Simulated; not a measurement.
# Sr (Im-3m, 1 atom in the cell): heat capacity C_V against temperature, fitted and tested on a withheld row

This is not the structure that Sr takes at ambient pressure and room temperature (fcc); it is a model or a phase of other conditions.

The database entry behind the starting cell lists a temperature of 901 K, so it need not match the best structure at ambient conditions.

System: Sr (Im-3m, 1 atom in the cell), 1 Sr in the cell. Cell as run: a = 4.042, b = 4.042, c = 4.042 Å, angles 109.5, 109.5, 109.5°, 1 atoms. From the study “Sr (Im-3m, 1 atom in the cell): phonons and vibrational spectra”.

Method: DFT PBEsol, scalar-relativistic, plane waves, PAW. Settings shared by all rows: cutoff 420 eV, 12×12×12 k-mesh, 4×4×4 q-mesh, Methfessel-Paxton occupations, smearing width 0.15 eV. These are harmonic frequencies at zero temperature: anharmonic shifts, linewidths and thermal expansion are left out.

Harmonic thermodynamic functions per atom, from the density of states. Interpolated from a 4×4×4 q mesh.

Results; the value marked ? is withheld:

```tsv
temperature (K)	heat capacity C_V (J/mol-atom/K)
0	0.00
50	17.50
100	22.66
200	24.34
300	24.67
400	24.79
500	24.84
600	24.87
700	24.89
800	24.90
900	24.91
1000	?
```

What heat capacity C_V should the row at temperature = 1000 K hold? Fit a suitable law to the other rows.

**Law.** At high temperature the harmonic heat capacity approaches 3R as C_V = 3R (1 − Θ²/20T² + b/T⁴), a parabola in 1/T², with Θ the second-moment Debye temperature. Only rows above 0.85 × 3R are used. In symbols, C_V = c0 + c1 w + c2 w², w = 10⁴/T², with heat capacity C_V in J/mol-atom/K.

**Fit.** Least squares on 9 rows gives c0 = 24.9389, c1 = -2.4335 and c2 = 0.15464.

```tsv
temperature (K)	w	computed	fit	computed − fit
100	1	22.66	22.660	0.000
200	0.25	24.34	24.340	0.000
300	0.11111	24.67	24.670	0.000
400	0.0625	24.79	24.787	0.003
500	0.04	24.84	24.842	-0.002
600	0.027778	24.87	24.871	-0.001
700	0.020408	24.89	24.889	0.001
800	0.015625	24.90	24.901	-0.001
900	0.012346	24.91	24.909	0.001
```

The intercept, 24.94, stands against 3R = 24.94 J/(mol K). From the linear term, Θ = √(−20 × 10⁴ c1 / c0) = 140 K.

**Prediction.** At temperature = 1000 K, w = 0.01, so the law predicts 24.915 J/mol-atom/K. The computed value is 24.92 J/mol-atom/K, within one unit of its last digit of the prediction. The row lies beyond the fitted rows, so this is an extrapolation. The miss is of the size of the rounding of the printed values.

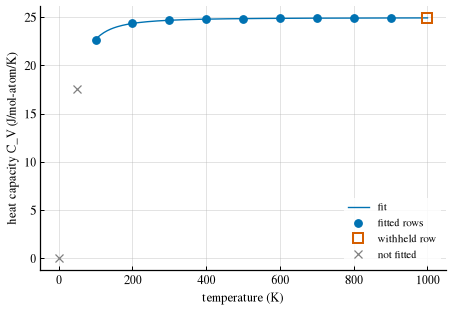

The rows, the fitted law and the withheld row.

Run time: 24 s on 4 threads of AMD EPYC 9R45 (Zen 5), shared host (DFPT phonons, PBEsol, Sr, 1 atom, k-mesh 12×12×12, cutoff 420 eV, q-mesh 4×4×4).

[Logs are printed without paths, hosts, clocks, repeated set-up lines and the standing remarks that a program may print on its own settings, such as how far it seeks lower states.]

[Hosts, paths, dates, database ids (printed as entryN), source tags and the programs' standing remarks are cut or masked in the printed files.]
